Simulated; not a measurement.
# GaN: does the functional matter for S of holes?

GaN (space group P6₃mc, No. 186); a = 3.180 Å and c = 5.166 Å. The same cell, computed in the unnamed code with PBEsol, PBE and LDA; rigid bands, constant relaxation time.

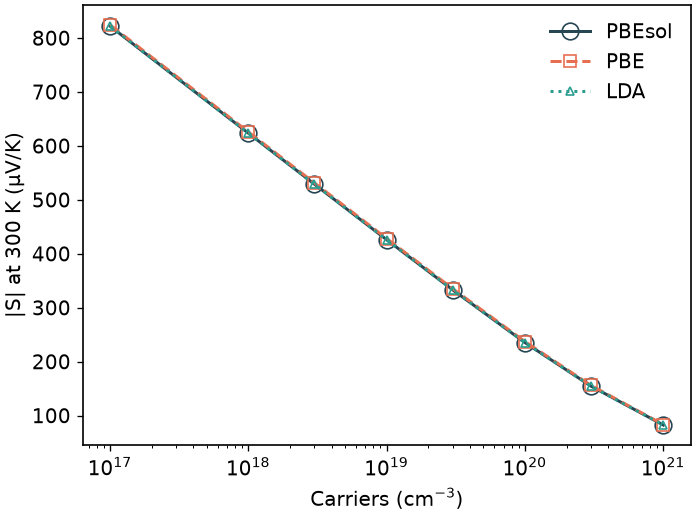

```
functional  gap (eV)  |S| at 10²⁰ cm⁻³ (µV/K)
    PBEsol      1.92                      235
       PBE      1.98                      237
       LDA      1.99                      235
```

At 10²⁰ cm⁻³ the functionals agree on |S| of holes to within 3 µV/K.

Wall times in the study that this comes from, which may hold more runs than are used here (GaN, 4 atoms), all on 4 threads of Arm Neoverse V2, shared host:

| program | run | level | k-mesh | cutoff | dense mesh | runs | wall time |
| --- | --- | --- | --- | --- | --- | --- | --- |
| unnamed code | SCF | PBEsol | 6×6×4 | 420 eV | – | 1 | 0.65 s |
| unnamed code | relaxation of atoms | PBEsol | 12×12×6 | 420 eV | – | 2 | 6.2 to 8 s each |
| unnamed code | SCF, dense-mesh levels and bands, from a saved state | PBEsol | 12×12×6 | 420 eV | 24×24×12 | 1 | 11 s |
| unnamed code | SCF and states at listed k-points, from a saved state | PBEsol | 12×12×6 | 420 eV | – | 1 | 4.6 s |
| unnamed code | SCF | PBE, spin-orbit | 12×12×6 | 420 eV | – | 1 | 11 s |
| unnamed code | SCF, dense-mesh levels and bands, from a saved state | PBE, spin-orbit | 12×12×6 | 420 eV | 18×18×10 | 1 | 41 s |
| unnamed code | SCF and states at listed k-points, from a saved state | PBE, spin-orbit | 12×12×6 | 420 eV | – | 1 | 23 s |
| BoltzTraP2 | BoltzTraP2 interpolation and integration | PBE, spin-orbit | – | – | 18×18×10 | 1 | 5.3 s |
| unnamed code | SCF | PBE | 12×12×6 | 420 eV | – | 1 | 2 s |
| unnamed code | SCF, dense-mesh levels and bands, from a saved state | PBE | 12×12×6 | 420 eV | 24×24×12 | 1 | 12 s |
| unnamed code | SCF and states at listed k-points, from a saved state | PBE | 12×12×6 | 420 eV | – | 1 | 4.1 s |
| unnamed code | SCF | LDA | 12×12×6 | 420 eV | – | 1 | 2.1 s |
| unnamed code | SCF, dense-mesh levels and bands, from a saved state | LDA | 12×12×6 | 420 eV | 24×24×12 | 1 | 11 s |
| unnamed code | SCF and states at listed k-points, from a saved state | LDA | 12×12×6 | 420 eV | – | 1 | 3.9 s |
